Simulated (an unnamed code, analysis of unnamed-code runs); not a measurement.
# vanadium_Li in LiCl (Fm-3m), charge +1, part 2 of 2

Aim: the structure, spin and electronic states of vanadium_Li in LiCl (Fm-3m) with charge +1. The model is a cell of 64 host atoms with 1 Li taken out and 1 V put in.

unnamed code; plane-wave PAW DFT, PBE; relaxation and single points of a defect supercell at fixed charge in a uniform background.

So far: The starting structure; Geometry, PBE.

### Step 2. Geometry, PBE (continued)

Level of this step: plane-wave PAW DFT, PBE; relaxation of all atoms of a defect supercell at fixed charge in a uniform background (unnamed code).

Step by step:

```
step  energy less that of the first step (eV)  largest force component (eV/Å)
   1                                   0.0000                          0.8552
   2                                  -0.4432                          0.2268
   3                                  -0.5486                          0.0324
   4                                  -0.5497                          0.0050
```

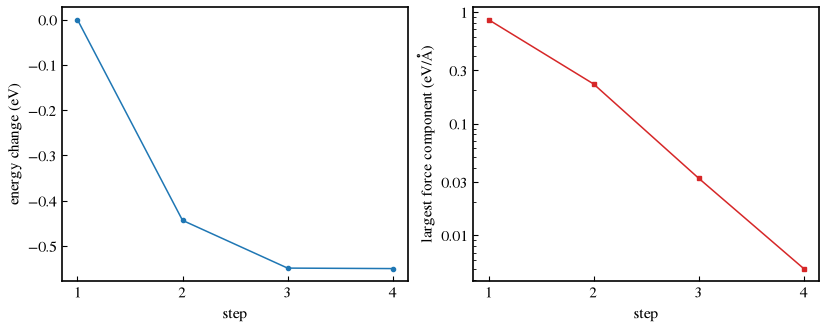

Energy and largest force along the relaxation.

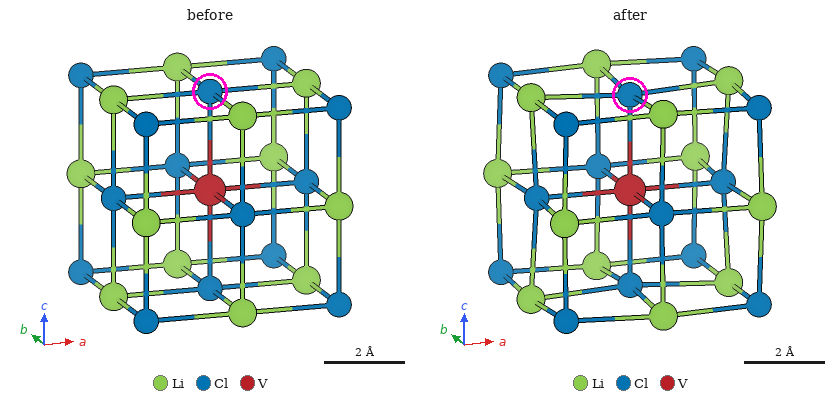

Before and after: the atoms that start within 5 Å of the centre. Cl61, which moves most, is ringed if it is among them.

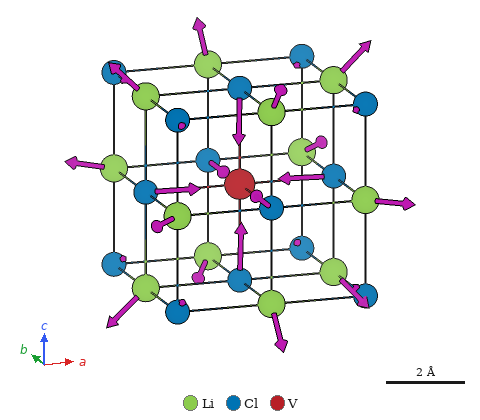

Displacements in the relaxation from the typed sites near the centre, exaggerated, the mean shift taken out; the longest in the cell stands for 0.09 Å.

The atoms that moved most (Å, from the sites as typed, ahead of the random displacement, the mean shift of all atoms taken out):

```
atom      dx      dy      dz  length
Cl61  -0.002   0.000  -0.093   0.093
Cl46   0.001   0.093   0.000   0.093
Cl53   0.003   0.002   0.093   0.093
Cl62   0.000  -0.092   0.000   0.092
Cl63  -0.091   0.002   0.003   0.091
Cl31   0.091   0.000  -0.002   0.091
Li34  -0.001  -0.060  -0.060   0.085
Li19  -0.062  -0.001  -0.056   0.084
```

The largest force component ends at 0.0050 eV/Å, within the tolerance of 0.01 eV/Å. The energy fell by 0.55 eV, counted from the randomly displaced start.

Neighbours of V57 at the end:

```
atom  distance (Å)
Cl46         2.481
Cl53         2.481
Cl61         2.481
Cl62         2.482
Cl63         2.483
Cl31         2.484
Li42         3.721
Li58         3.721
Li51         3.721
Li59         3.721
Li50         3.722
Li27         3.723
Li28         3.723
Li44         3.723
Li60         3.723
Li12         3.724
```

### Step 3. Single point

This run also reports how far each state near the gap is spread, and the spin density at the nuclei.

qp1_M1.point/input.yaml reads:

```yaml
crystal:
  checkpoint: "../qp1_M1.relax_smeared.run"
  host: checkpoint
total_charge: 1
basis:
  ecutwfc: 420
  xc_grid: 2
hamiltonian:
  xc: pbe
kpoints:
  mp_grid: { grid: [1, 1, 1] }
magnetization:
  spin_polarized: true
  initial_magnetization: 1
  spin_locking: { lock_magnetization: hard }
scf:
  occupations: { method: fermi_dirac, width: 0.01 }
  max_iter: 80
output:
  forces: true
  eigenvalues: true
  charged_corrections:
    epsilon: 2.95
    static_epsilon: 15.37
    defect_position: [0.5, 0.5, 0.5]
  eigenstates: { localisation: true }
  populations: true
  efg: {}
  band_densities: [{ bands: [v1, v1] }, { bands: [c1, c1] }]
  write_density: true
  write_potential: true
  volumetric_format: npy
checkpoint:
  read: "../qp1_M1.relax_smeared.run"
  write: "../qp1_M1.point.run"
  compress: false
  write_wavefunctions: false
  write_every: 100000
```

Launch:

```console
$ dft run input.yaml --threads 4 --pin off --max-ram 7536MiB --backend cpu --events-out ev --progress --plain --runs-dir out
```

Numbers of over 12 decimals in the logs are rounded to 6 here.

The log of the run:

```text
[...]
crystal.checkpoint: the structure is that of <dir>, a `relax` run, at its step 4: its result, under pbe at a charge of 1 e; 64 atoms read, 1 with a starting moment; crystal.structure_sha256 for this input is
[...]
Crystal: 64 atoms, lattice volume = 1091.453 Å³
Basis set: ecut = 420 eV, 21367 PW (Γ), exchange–correlation on 144×144×144 points (8 copies of the dense FFT grid, shifted against one another)
Bands: 229, of which v1, the nominal top of the filled ones, is band 165 counted from 1 (164 counted from 0)
Symmetry: 1 space group operations
[...]
k-points: 1
[...]
Stability of the state it starts from, as read at its close in the collinear treatment: not read negative (Ritz values of 1 − χ₀K, real part plus size of imaginary part, from 0.024 to 0.39, by its mixing steps under no symmetry); [...]
Starting moments: Σ|m| = 1 μB on 1 of 64 sites; this step starts from the density that it was given
[...]
SCF iter   1: F=—  HF=-43919.639139 eV  |F-HF|=—  |Δ(HF+E_count)|=         —  Δρ=6.46e-7 (↑6.46e-7 ↓5.36e-7)  dr2=1.90e-8  dr2_m=4.19e-10  M=1.000 μB ∫|m|=1.896 μB  β_m=0.30  ethr=1.83e-11  ⟨swp⟩=4.0  Hψ=1097  notcnv=0
[...]
SCF iter   2: F=-43919.639139 eV  HF=-43919.639139 eV  |F-HF|=1.53e-10  |Δ(HF+E_count)|=   3.33e-9  Δρ=2.33e-7 (↑2.33e-7 ↓2.32e-7)  dr2=1.50e-9  dr2_m=2.81e-10  M=1.000 μB ∫|m|=1.896 μB  ethr=5.78e-12  ⟨swp⟩=7.0  Hψ=1916  notcnv=0
SCF 1 converged in 2 iterations: F = -43919.639139 eV  dr2 = 1.50e-9
[...]
SCF converged after 2 iterations
[...]
Magnetization: 1.0000 μB (165.0000 up, 164.0000 down)
Absolute magnetization: 2.1331 μB (∫|ρ↑−ρ↓|, with the PAW one-centre terms)
[...]
Per-site moments (μB) at R_I (Å): [(-1.5458591702970293e-6, 1.064688), (-9.352331967788768e-6, 1.054839), (6.7700501733787425e-6, 1.055051), [... 61 left out ...]
Free energy (F): -43919.639139 eV
[...]
Internal energy: -43919.639139 eV  (E = F + TS)
E sigma→0 (E₀):  -43919.639139 eV
Fermi energy:    5.713688 (↑ 5.520178, ↓ 5.916765) eV
[...]
--- Forces (eV/Å), atoms counted from 1 ---
  atom   1  Li    -0.00072770    -0.00330480     0.00304504
  atom   2  Li     0.00129623     0.00028478     0.00002323
  [... 28 atoms left out ...]
  atom  31  Cl    -0.00188235    -0.00034340     0.00107842
  [... 2 atoms left out ...]
  atom  34  Li     0.00117587     0.00012218     0.00146902
  [... 9 atoms left out ...]
  atom  44  Li     0.00080619    -0.00125689    -0.00165258
  [... 1 atom left out ...]
  atom  46  Cl    -0.00096739     0.00159637    -0.00082821
  [... 4 atoms left out ...]
  atom  51  Li     0.00422514     0.00177575    -0.00038745
  [... 1 atom left out ...]
  atom  53  Cl    -0.00448910    -0.00209357     0.00192260
  [... 3 atoms left out ...]
  atom  57  V     -0.00175431     0.00471329     0.00201607
  [... 3 atoms left out ...]
  atom  61  Cl     0.00079856    -0.00060387    -0.00200606
  atom  62  Cl    -0.00019006    -0.00314967     0.00047406
  atom  63  Cl     0.00501981    -0.00257117    -0.00372499
  [... 1 atom left out ...]
  max |Σ_I F_I| component: 1.64e-4 eV/Å
--- PAW observables at the nuclei: V_zz in 10²¹ V/m², potentials from the cell's mean, atoms counted from 1 ---
  [... 60 lines on atoms farther from the defect left out ...]
  atom  31  Cl V_zz =    +5.625835   η = 0.0021   by run symmetry: allowed
            electrostatic potential = -1772.750830 V   contact ρ = 24093.370895 e/Å³   contact ρ_s (e/Å³): all electrons -0.057825, valence -0.051313
  [... 4 lines on atoms farther from the defect left out ...]
  atom  34  Li V_zz =    -0.021079   η = 0.1682   by run symmetry: allowed
[...]
atom  44  Li V_zz =    -0.021137   η = 0.1412   by run symmetry: allowed
[...]
atom  46  Cl V_zz =    +5.645690   η = 0.0103   by run symmetry: allowed
[...]
atom  51  Li V_zz =    -0.020758   η = 0.1548   by run symmetry: allowed
[...]
atom  53  Cl V_zz =    +5.646391   η = 0.0079   by run symmetry: allowed
[...]
atom  57  V  V_zz =    -0.223846   η = 0.0364   by run symmetry: allowed
[...]
atom  61  Cl V_zz =    +5.625960   η = 0.0129   by run symmetry: allowed
[...]
atom  62  Cl V_zz =    +5.630221   η = 0.0099   by run symmetry: allowed
[...]
atom  63  Cl V_zz =    +5.636575   η = 0.0005   by run symmetry: allowed
[...]
--- Charged-cell corrections in eV (Makov–Payne, q = +1.000 e, ε = 2.950 of the electrons, 15.370 with the ions) ---
[...]
E_corr1          = +0.672568  (monopole, q²α_M/2εL)
  F Makov-Payne    = n/a  (the rows are of the electrons' constant alone; dft place-levels tells what screens the charge)
[...]
--- Band table (eV) ---
[...]
--- Löwdin populations: 64 sites ---
  site symbol       q [e]    m [muB]
     0     Li      2.3213     0.0000
     1     Li      2.3234    -0.0000
  [... 28 atoms left out ...]
    30     Cl      7.5134     0.0128
  [... 2 atoms left out ...]
    33     Li      2.3256    -0.0010
  [... 9 atoms left out ...]
    43     Li      2.3257     0.0010
  [... 1 atom left out ...]
    45     Cl      7.5113    -0.0071
  [... 4 atoms left out ...]
    50     Li      2.3257     0.0010
  [... 1 atom left out ...]
    52     Cl      7.5115    -0.0071
  [... 3 atoms left out ...]
    56      V     12.1768     0.9846
  [... 3 atoms left out ...]
    60     Cl      7.5114    -0.0071
    61     Cl      7.5117    -0.0071
    62     Cl      7.5133     0.0128
  [... 1 atom left out ...]
  spilling = 0.005444 (of n_electrons = 329.000000)
--- Band densities, each state counted as filled ---
  window                                       electrons  max residual (eV)  cut levels
  bands: [v1, v1]                    1.000000 + 1.000000             1.4e-4           2
  bands: [c1, c1]                    1.000000 + 1.000000             1.4e-4           1
```

It took 15 s on 4 threads of Arm Neoverse V2, shared host; peak memory 1.6 GiB.

States next to the filling edge at the first k-point, on the run's own zero (eigenstates.tsv). The participation number counts the atoms that a state is spread over, of 64; bands count from 0.

```
spin  band  energy (eV)  occupation  participation  largest share on  share
down   158        1.593        1.00           18.3              Cl16   0.08
down   159        1.593        1.00           18.4              Cl23   0.07
down   160        1.794        1.00           34.5               Cl5   0.04
down   161        1.794        1.00           34.5              Cl22   0.04
down   162        1.795        1.00           34.5               Cl7   0.04
down   163        5.200        1.00            1.4               V57   0.85
down   164        6.641        0.00            1.5               V57   0.82
down   165        6.641        0.00            1.5               V57   0.82
down   166        6.957        0.00            1.7               V57   0.76
down   167        7.192        0.00            1.7               V57   0.76
down   168        8.047        0.00           62.3              Li25   0.02
  up   159        1.593        1.00           11.0              Cl23   0.11
  up   160        1.793        1.00           34.3               Cl7   0.04
  up   161        1.794        1.00           34.6               Cl5   0.04
  up   162        1.794        1.00           34.6              Cl22   0.04
  up   163        4.806        1.00            1.4               V57   0.85
  up   164        4.806        1.00            1.4               V57   0.85
  up   165        6.228        0.00            1.4               V57   0.83
  up   166        6.585        0.00            1.7               V57   0.76
  up   167        6.825        0.00            1.7               V57   0.76
  up   168        8.031        0.00           61.7               V57   0.02
  up   169        8.534        0.00           53.4              Li25   0.03
```

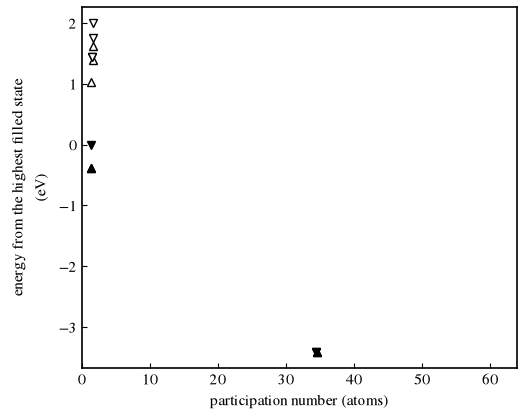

States next to the filling edge at the first k-point: energy against spread. Filled marks are occupied, open marks empty; triangles up and down are the spins.

Under PBE at the zone centre alone, the highest filled state is spin down, spread over 1 of 64 atoms, and the lowest empty one, 1.03 eV above it, is spin up, spread over 1 of 64 atoms.

Valence electrons by atom (Löwdin), nearest atoms first, with the excess over far atoms of the same element, which can also hold differences between inequivalent host sites (the log counts sites from 0):

```
atom  distance from the centre (Å)  electrons  excess
 V57                          0.01     12.177       -
Cl46                          2.48      7.511  -0.101
Cl53                          2.48      7.511  -0.101
Cl63                          2.48      7.513  -0.099
Cl31                          2.49      7.513  -0.099
Cl61                          2.49      7.511  -0.101
Cl62                          2.49      7.512  -0.101
Li51                          3.72      2.326   0.003
```

The largest moments in the atoms' spheres: V57 0.81, Cl63 0.01, Cl31 0.01, Cl46 -0.01, Cl61 -0.01, Cl62 -0.01 μB.

Contact couplings A = (2/3) μ0 ge μB gN μN ρs / (2S h), for each element's most abundant magnetic isotope:

```
atom  isotope  distance from the centre (Å)  contact spin density (e/Å³)  A (MHz)
 V57      51V                          0.01                       -0.749   -130.6
Cl63     35Cl                          2.48                      -0.0580     -3.8
Cl31     35Cl                          2.49                      -0.0578     -3.8
Li42      7Li                          3.72                     -0.00335     -0.9
Li50      7Li                          3.72                     -0.00334     -0.9
Li58      7Li                          3.73                     -0.00333     -0.9
Li34      7Li                          3.72                     -0.00328     -0.8
Li59      7Li                          3.72                      0.00302      0.8
Li51      7Li                          3.72                      0.00301      0.8
Li60      7Li                          3.72                      0.00301      0.8
```

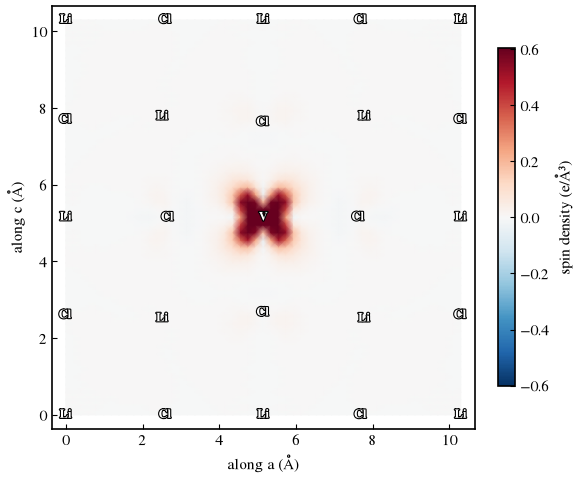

Spin density in the ac plane at fractional y = 0.500, through the centre, with atoms of Li and Cl and V within 0.45 Å of it.

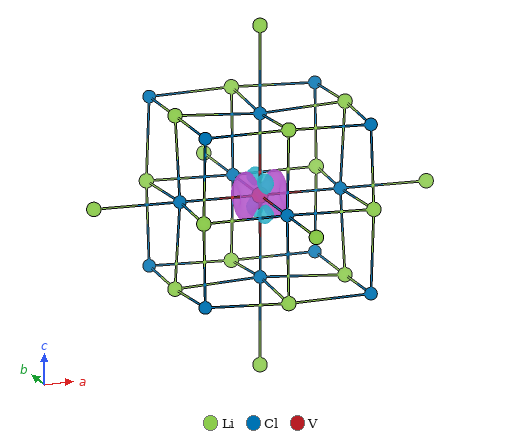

Surfaces of spin density = ±0.25 e/Å³, which hold about 50 % of the integral of its size. The two colours are the two signs. Atoms within 5.5 Å of the centre are drawn.

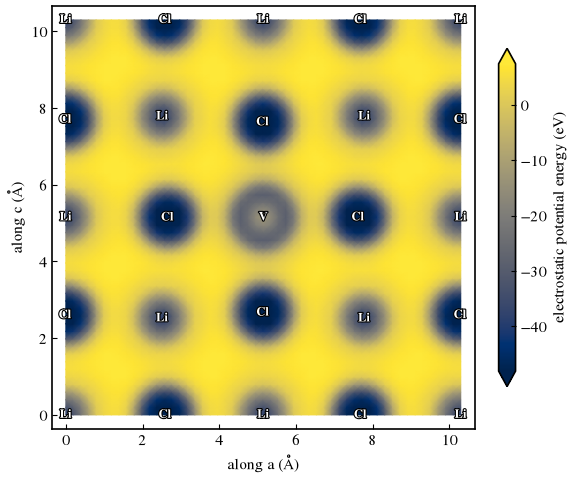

Electrostatic potential energy in the ac plane at fractional y = 0.500, through the centre, with atoms of Li and Cl and V within 0.45 Å of it. With pseudopotentials it is smooth inside the atoms' cores, unlike the true potential.

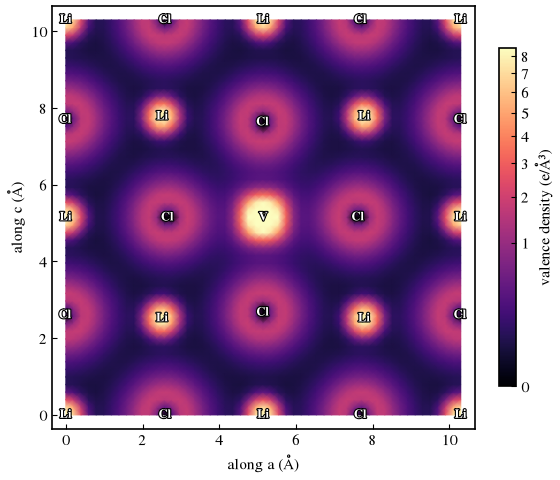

Valence density in the ac plane at fractional y = 0.500, through the centre, with atoms of Li and Cl and V within 0.45 Å of it. It is the smooth field of the valence electrons, not physical close to the nuclei. The colour scale is stretched toward low values.

From the caveats of place-levels on the PBE run of this state at the zone centre alone, each cut to its opening words:

- charge +1 (1 μB): its only k-point is the zone centre, where a defect's energies can be off by tenths of an eV or more
- charge +1 (1 μB): flagged: stability check not made

### Step 4. Outcome

```yaml
charge: +1
total_moment: 1.00 μB, locked in the input
energy_over_the_lowest_state_of_this_charge_uncorrected: 0.81 eV
energy_gained_in_the_first_finished_relaxation_of_this_state_as_set_up: 0.55 eV, from the randomly displaced start
largest_displacement_from_the_ideal_sites: 0.09 Å
neighbours_of_v57: Cl 2.48, Cl 2.48, Cl 2.48, Cl 2.48, Cl 2.48, Cl 2.48 Å
move_of_v57_off_its_site: 0.00 Å
highest_filled_state_at_the_first_k_point: spin down, spread over 1 of 64 atoms
lowest_empty_state_at_the_first_k_point: 1.03 eV above it, spin up, spread over 1 of 64 atoms
largest_moment_in_an_atom_s_sphere: 0.81 μB on V57
largest_contact_hyperfine_coupling: -131 MHz (51V, V57)
```

**Reading.** At charge +1 the cell relaxes by 0.55 eV from its start (a figure that depends in part on that start) in its first finished relaxation; after the last one (PBE) atoms stand up to 0.09 Å from the ideal sites; at the first k-point the highest filled state is spread over 1 of 64 atoms and the lowest empty one lies 1.03 eV above it. place-levels (PBE) holds charge +1 at 3 μB (lowest) and 1 μB (0.81 eV over the lowest). Another run of this charge, with another spin or start, lies 0.81 eV lower under PBE at the zone centre alone, so this is not the ground state. The energy fell by 0.550 eV from the randomly displaced start; against the sites as typed, Cl61 ends farthest off, by 0.09 Å, once the mean shift is taken out. Limits: sampling at the zone centre alone can move energies of charged and open-shell states by tenths of an eV or more in cells of this size; PBE makes the gap too small and tends to spread out bound carriers.

[Logs are printed without paths, hosts, clocks, repeated set-up lines and the standing remarks that a program may print on its own settings, such as how far it seeks lower states.]

[Hosts, paths, dates, database ids (printed as entryN), source tags and the programs' standing remarks are cut or masked in the printed files.]

[A defect's name tells the site on which it was built; relaxed atoms can leave that site.]

[For some hosts the program warned that the k-mesh of the response run may be too coarse for force constants and the static dielectric constant; such warnings are not shown here.]
